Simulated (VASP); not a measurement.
# Band structure of CdS, by element

Hawleyite (CdS), cubic, space group F4̄3m (No. 216), a = 5.768 Å. An LDA calculation by VASP (a plane-wave cutoff of 350 eV and 6 × 6 × 6 k-points). The size of the dots shows how much of each state lies on each element, as shares of the weight projected on atoms.

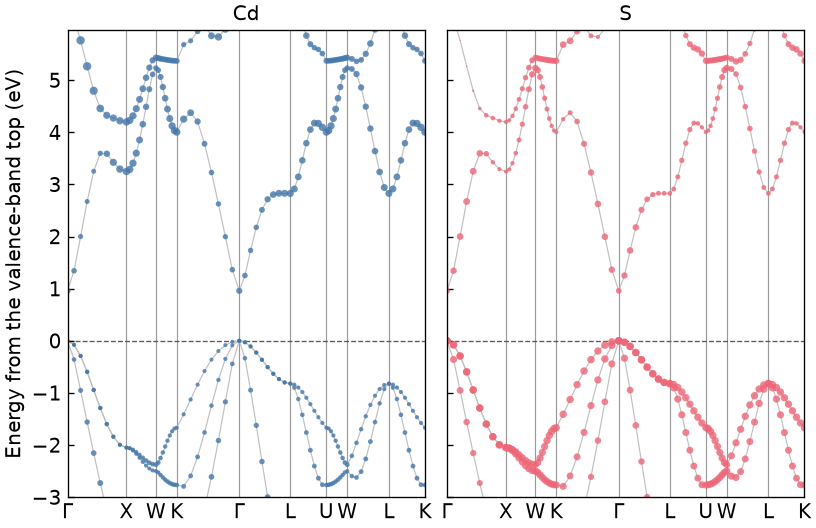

At the valence-band top, at Γ, 77 % of the weight lies on S and 23 % on Cd. At the conduction-band bottom, at Γ, 53 % of the weight lies on Cd and 47 % on S. Both band edges lie at Γ on this path. The smallest gap on the path, 0.96 eV, is a vertical one to within 0.01 eV. LDA as a rule gives too small a gap, so the measured one is probably larger. Spin–orbit coupling isn't included.

Measured cost: 9.8 s on 4 MPI ranks of Intel Xeon 6975P-C (Granite Rapids), shared host (VASP, SCF and bands, LDA, CdS, 2 atoms, k-mesh 6×6×6, cutoff 350 eV).
